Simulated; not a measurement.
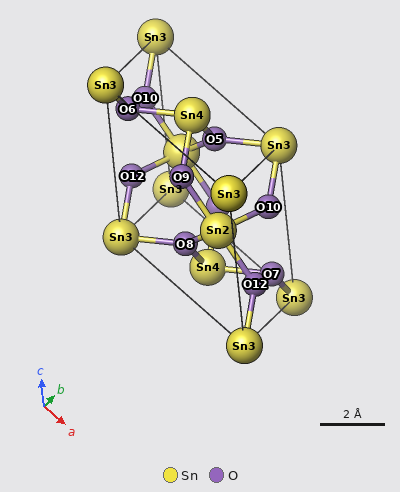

**Figure 1.** The input geometry (ball-and-stick view of the cell of the calculation, seen slightly off an axis; atoms are numbered from 1 in the order of the input). An atom can appear more than once, as a periodic image.

**Run report: SnO2, single-point calculation**

SnO2 (12 atoms in the cell), computed with DFT r2SCAN, scalar-relativistic, plane waves, PAW, no spin polarisation.

The structure derives from a Materials Project entry. It belongs to a series of runs on one base structure; here: band edges sought over the zone. Figures and captions count atoms from 1; the log counts them from 0 in places.

Input
```yaml
crystal:
  lattice:
    - [0.0, 4.7592005649, -3.2012699643]
    - [0.0, -4.7592005649, -3.2012699643]
    - [-4.7592005649, 0.0, 3.2012699643]
  atoms:
    - { symbol: Sn, position: [0.25, 0.75, 0.5] }
    - { symbol: Sn, position: [0.75, 0.25, 0.5] }
    - { symbol: Sn, position: [0.0, 0.0, 0.0] }
    - { symbol: Sn, position: [0.5, 0.5, 0.0] }
    - { symbol: O, position: [0.5559383585, 0.75, 0.8059383585] }
    - { symbol: O, position: [0.0559383585, 0.25, 0.8059383585] }
    - { symbol: O, position: [0.9440616415, 0.75, 0.1940616415] }
    - { symbol: O, position: [0.4440616415, 0.25, 0.1940616415] }
    - { symbol: O, position: [0.5, 0.1940616415, 0.6940616415] }
    - { symbol: O, position: [0.0, 0.6940616415, 0.6940616415] }
    - { symbol: O, position: [0.5, 0.8059383585, 0.3059383585] }
    - { symbol: O, position: [0.0, 0.3059383585, 0.3059383585] }
basis:
  ecutwfc: 500
kpoints:
  mp_grid: { grid: [6, 6, 6] }
  band_path: { path: [VBM, CBM], npoints: 2 }
hamiltonian:
  xc: r2scan
scf:
  occupations: { method: gaussian, width: 0.02 }
output:
  forces: true
  stress: true
  eigenvalues: true
checkpoint:
  read: start.run
  write: ck
  compress: false
  write_wavefunctions: false
  write_every: 100000
```

Hardware: 2 threads of Intel Xeon (Sapphire Rapids), 32 GiB of memory available, shared host.

Launched with:
```bash
dft run input.yaml --threads 2 --pin off --max-ram 5120MiB --backend cpu --events-out ev --progress --plain --runs-dir out
```

The program's output
```
Engine: dft, x86_64-unknown-linux-gnu
Pseudopotentials: kind: paw
Pseudopotential: Sn, paw, valence charge 14, recommended cutoff 500 eV (meta_gga), Sn.paw
Pseudopotential: O, paw, valence charge 6, recommended cutoff 500 eV (meta_gga), O.paw
Functional definition: r2SCAN
  parameter k0 = 0.174
  parameter k1 = 0.065
  parameter a1 = 4.9479
  exchange = r2scan_x(k0 = k0, k1 = k1, a1 = a1)
  correlation = r2scan_c
Crystal: 12 atoms, lattice volume = 145.017 Å³
Basis set: ecut = 500 eV, 3699 PW (Γ), exchange–correlation on 180×180×180 points (64 copies of the dense FFT grid, shifted against one another)
Bands: 64, of which v1, the nominal top of the filled ones, is band 52 counted from 1 (51 counted from 0)
Symmetry: 32 space group operations
Space group: P42/mnm (ITA 136), of the structure as read, at distance tolerance 5.3e-5 Å
k-points: 30 of 216
Non-local potential: Sn, projectors of the file, l = 0: 2, l = 1: 2, l = 2: 2, l = 3: 2
Non-local potential: O, projectors of the file, l = 0: 2, l = 1: 2, l = 2: 1
PAW form: soft (Blöchl's): semilocal exchange-correlation on the pseudo side does not see the compensation charge
PAW frozen core: Sn, regenerated for the run's functional (the file was generated under x = pbe(κ = 0.804, μ = 0.2195149727645171), c = pbe(β = 0.06672455060314922))
PAW frozen core: O, regenerated for the run's functional (the file was generated under x = pbe(κ = 0.804, μ = 0.2195149727645171), c = pbe(β = 0.06672455060314922))
PAW one-centre angular grid: Sn, 590 points (default); XC on 249 of its mesh's 2787 points in the sphere
PAW one-centre angular grid: O, 302 points (default); XC on 160 Gauss nodes
Initial density: read from a saved state, or passed on in memory by an earlier SCF of this step, an earlier step, the calling program or the single point that the run made first
Initial wavefunctions: pseudopotential atomic-orbital guess
Functional: x = r2scan, c = r2scan; τ floored in thin density (d = 2e-4 eV/Å³)
iter 1 solved again at ethr=9.92e-8 eV; its pass at ethr=3.10e-3 eV (dr2=1.03e-4 eV) is discarded
SCF iter   1: F=—  HF=-28704.855929 eV  |F-HF|=—  |Δ(HF+E_count)|=         —  Δρ=1.56e-6  dr2=2.74e-9  dr2_τ=3.94e-10  ethr=9.92e-8  ⟨swp⟩=4.0  Hψ=13586  notcnv=0
eigensolver tolerance schedule: the retry pair's looser diagonalisation over-reported the residual by 37679.50 of it (diagonalisation noise at an unbounded share of the residual, at the tolerance the schedule requests for it); recorded, not acted on — ethr = c·dr2/N_el stays at c = 1.0e-1
preconditioner: auto → Resta (q_TF=auto, 2.581 Å⁻¹)  ε∞=3.3  [insulator: Δε(μ)=1.769 eV  Ē_g=20.780 eV  σ=0.020 eV  W_gap=1.00  n_scr=42 (ndim 8)  ℏωp=31.4 eV  f_vac=0.030  D(μ)=0.00/eV (n_scr^D=0)  ε∞_Penn≈3.3]
SCF iter   2: F=—  HF=-28704.856019 eV  |F-HF|=—  |Δ(HF+E_count)|=   9.02e-5  Δρ=1.23e-6  dr2=1.64e-9  dr2_τ=4.16e-10  ethr=2.63e-12  ⟨swp⟩=8.8  Hψ=8713  notcnv=0
SCF iter   3: F=-28704.856019 eV  HF=-28704.856019 eV  |F-HF|=2.36e-10  |Δ(HF+E_count)|=  3.67e-10  Δρ=5.52e-7  dr2=3.60e-10  dr2_τ=3.60e-11  ethr=1.58e-12  ⟨swp⟩=1.1  Hψ=4806  notcnv=0
SCF 1 converged in 3 iterations: F = -28704.856019 eV  dr2 = 3.60e-10
  greatest PAW one-centre occupation: 0.996 electrons in one spin orbital (limit 2), on the Sn atom at site 3 (counted from 0), in its partial waves of l = 2
NSCF: frozen V_eff on 30 k-points
NSCF: frozen V_eff on 30 k-points
NSCF: frozen V_eff on 5 k-points
NSCF: frozen V_eff on 3 k-points
NSCF: frozen V_eff on 3 k-points
NSCF: frozen V_eff on 3 k-points
NSCF: frozen V_eff on 3 k-points
NSCF: frozen V_eff on 3 k-points
NSCF: frozen V_eff on 3 k-points
SCF converged after 3 iterations
Free energy (F): -28704.856019 eV
Harris-Foulkes:  -28704.856019 eV  (|F-HF|=2.36e-10)
Internal energy: -28704.856019 eV  (E = F + TS)
E sigma→0 (E₀):  -28704.856019 eV
Fermi energy:    9.767895 eV
--- Per-component energies (eV) ---
  E_band       = -329.610547
  E_kinetic    = 2171.528699
  E_local      = -5770.122637  (includes V_loc(G=0)·N_el)
  E_nonlocal   = 263.086516
  E_hartree    = 3003.814374
  E_xc         = -2071.634616
  E_vxc        = -1245.374496  (∫ρ·V_xc dr)
  E_paw        = -17972.594270  (= ΣΔE_a)
  E_vpaw       = -1834.958192  (= ΣTr[D̂ρ^β])
  E_aug_tail   = 0.007811  (compensation charges beyond the density's cutoff)
  E_vtau       = 78.593413  (kinetic-family band-sum trace: ∫τ·v_τ [+ j·A + Jᵃ·Aᵃ] dr)
  E_ewald      = -8331.627648
  E_core_change = 2.685752  (= ΣΔE_core)
  E_smearing   = -0.000000  (= −TS)
  E_closure    = 0.000000  (closes the sum)
  Σ components = -28704.856019   (vs F -28704.856019, Δ=0.00e0)
--- Forces (eV/Å), atoms counted from 1 ---
  atom   1  Sn    -0.00000000     0.00000000     0.00000000
  atom   2  Sn    -0.00000000     0.00000000     0.00000000
  atom   3  Sn    -0.00000000    -0.00000000     0.00000000
  atom   4  Sn    -0.00000000    -0.00000000     0.00000000
  atom   5  O      0.00280642    -0.00280642    -0.00000000
  atom   6  O      0.00280642    -0.00280642     0.00000000
  atom   7  O     -0.00280642     0.00280642    -0.00000000
  atom   8  O     -0.00280642     0.00280642     0.00000000
  atom   9  O     -0.00280642    -0.00280642    -0.00000000
  atom  10  O     -0.00280642    -0.00280642     0.00000000
  atom  11  O      0.00280642     0.00280642    -0.00000000
  atom  12  O      0.00280642     0.00280642     0.00000000
  max |Σ_I F_I| component: 3.47e-18 eV/Å
--- Stress (GPa, compression-positive) ---
        0.046534       0.000000       0.000000
        0.000000       0.046534      -0.000000
       -0.000000       0.000000      -0.011335
  P = ⅓ Tr σ = 0.0272 GPa (0.272 kbar)
--- Band table (eV; the first three rows and the last of 30) ---
  k-point 0: bands = ["-12.8752", "-12.6063", "-12.6063", "-12.0908", "-12.0908", "-11.9899", "-11.6980", "-11.6804", "-11.6804", "-11.6271", "-11.5559", "-11.5457", "-11.5457", "-11.4889", "-11.4889", "-11.4720", "-11.4493", "-11.4493", "-11.4388", "-11.4388", "-10.8075", "-9.1416", "-9.1416", "-8.9706", "-8.9706", "-7.6329", "-7.6329", "-7.1822", "0.8373", "1.0352", "1.0352", "3.9207", "3.9207", "4.8670", "4.8670", "4.9852", "5.7606", "6.3788", "6.3788", "6.5436", "6.5436", "6.9250", "7.0065", "7.6793", "7.6793", "7.9341", "7.9341", "8.0348", "8.0348", "8.1164", "8.1164", "8.8833", "10.6525", "14.3972", "14.3972", "15.6999", "15.9311", "15.9311", "18.5339", "18.5339", "20.0209", "20.3361", "20.7770", "20.7770"]
  k-point 1: bands = ["-12.8284", "-12.6727", "-12.6727", "-12.0433", "-11.9796", "-11.9796", "-11.6994", "-11.6785", "-11.6784", "-11.6730", "-11.5496", "-11.5484", "-11.5484", "-11.4885", "-11.4885", "-11.4767", "-11.4466", "-11.4466", "-11.4412", "-11.4411", "-10.7329", "-9.3013", "-9.1227", "-9.1227", "-8.9555", "-7.5312", "-7.5312", "-7.2628", "1.0194", "1.2129", "1.2129", "3.9884", "3.9884", "4.3934", "5.0015", "5.0914", "5.4287", "5.4287", "5.9269", "6.7478", "7.1719", "7.2781", "7.2781", "7.6129", "7.6872", "7.7061", "7.8570", "7.8570", "7.9624", "7.9624", "8.1354", "8.7483", "11.3142", "14.6883", "14.6883", "15.4476", "16.0488", "16.1889", "18.4920", "18.4920", "20.3066", "20.6064", "20.6663", "20.6663"]
  k-point 2: bands = ["-12.7656", "-12.7656", "-12.6918", "-12.2317", "-11.7885", "-11.7885", "-11.7114", "-11.7040", "-11.6744", "-11.6742", "-11.5506", "-11.5506", "-11.5328", "-11.4905", "-11.4879", "-11.4879", "-11.4460", "-11.4458", "-11.4412", "-11.4412", "-10.5019", "-9.6873", "-9.3968", "-9.3968", "-8.5062", "-7.5321", "-7.3698", "-7.3698", "1.5590", "1.6952", "1.6952", "3.4204", "3.8401", "3.8401", "4.7463", "4.7463", "5.3818", "5.3925", "6.3295", "6.3730", "6.7479", "7.2626", "7.3306", "7.3306", "7.7071", "7.7322", "7.8354", "7.8354", "8.0437", "8.0437", "8.1849", "8.4555", "12.5872", "14.8674", "15.4387", "15.4387", "16.3913", "16.5657", "18.1494", "18.1494", "20.6925", "20.7199", "20.7199", "21.1130"]
  k-point 29: bands = ["-12.5949", "-12.5949", "-12.5908", "-12.5908", "-12.0743", "-12.0743", "-11.6828", "-11.6828", "-11.6767", "-11.6767", "-11.5433", "-11.5433", "-11.5067", "-11.5067", "-11.4948", "-11.4948", "-11.4560", "-11.4560", "-11.4377", "-11.4377", "-9.2543", "-9.2543", "-9.1350", "-9.1350", "-8.9479", "-8.9479", "-7.5603", "-7.5603", "1.8250", "1.8250", "3.4503", "3.4503", "4.7105", "4.7105", "5.0375", "5.0375", "5.1738", "5.1738", "5.9249", "5.9249", "6.3110", "6.3110", "6.9340", "6.9340", "7.2218", "7.2218", "7.6008", "7.6008", "7.6213", "7.6213", "7.9666", "7.9666", "14.3154", "14.3154", "15.7408", "15.7408", "17.0956", "17.0956", "19.4177", "19.4177", "20.4276", "20.4276", "20.7919", "20.7919"]
```

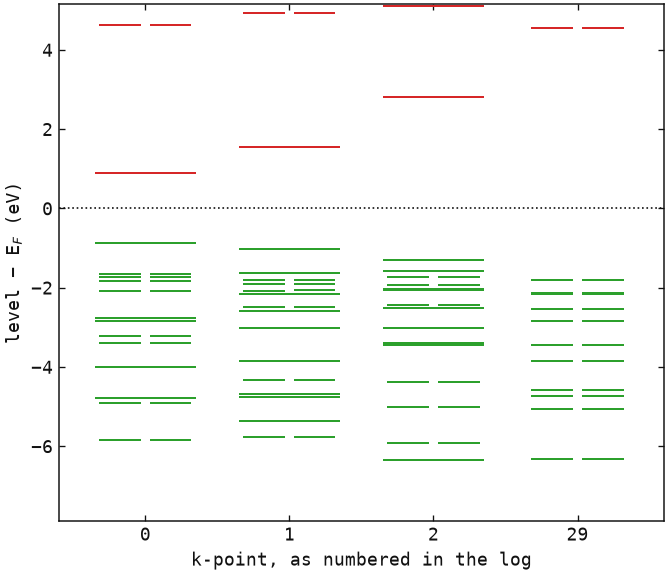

**Figure 2.** Kohn–Sham levels near the Fermi level (dotted) at the few k-points that the log prints; levels within 0.02 eV of each other stand side by side. Among these points the highest filled and lowest empty levels are 1.77 eV apart, which is the gap on the mesh.

Summary

```csv
quantity,value
outcome,converged
space group (tolerance 0.01 Å),P4₂/mnm (136)
electrons treated,104
free energy,−28704.8560 eV
Fermi energy,9.768 eV
gap on the k-point mesh,1.77 eV
gap on the band path,1.77 eV
pressure,0.03 GPa
largest force (length of the vector),0.004 eV/Å
wall time,21 s (CPU time 40 s)
peak memory,1 GiB
```
